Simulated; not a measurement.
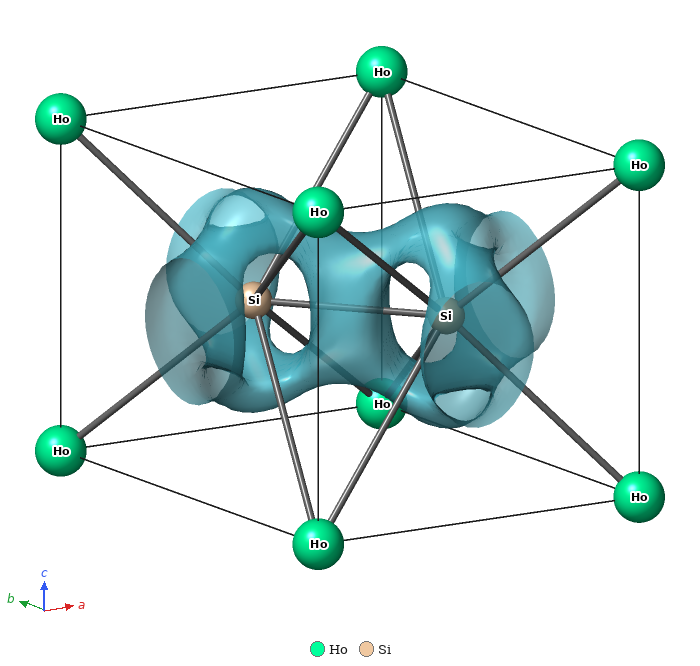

Figure 1: HoSi2. Isosurface of the electron localisation function at 0.7 (cyan), seen at an oblique angle. Only the valence region is drawn (cores and ρ < 0.01 e/Å³ removed). Sticks mark near contacts.

Space group P6/mmm; computed pressure about 13 GPa in this cell; the SCF solution may not be the lowest one; no Hubbard U on the f states and no spin–orbit coupling; the program warned that a lower state may break the symmetry; spin-polarised.

These are results of Kohn-Sham DFT of a periodic cell, PBE, built-in PAW, not measurements.

Question: Where are the electrons localised?

Answer: The surface consists of sheets that run through the cell in two directions, counted in one cell of 3 atoms. Any copies at cell faces, edges or corners count once.

Values along the shortest contacts:
Si–Si (2.20 Å): the ELF peaks at about 0.85 between the atoms. Ho–Si (3.01 Å): the ELF peaks at about 0.65 in the valence shell of Si, 1.0 Å from its nucleus, and drops to about 0.10 between the two atoms.

Time and hardware: the PBE single point behind this (3 atoms in its input) took 3.6 min (wall time) on 2 threads of Intel Xeon at 2.7 GHz, with a peak memory of 1.4 GiB. The host was shared, so the time is rough. The program was a development build.
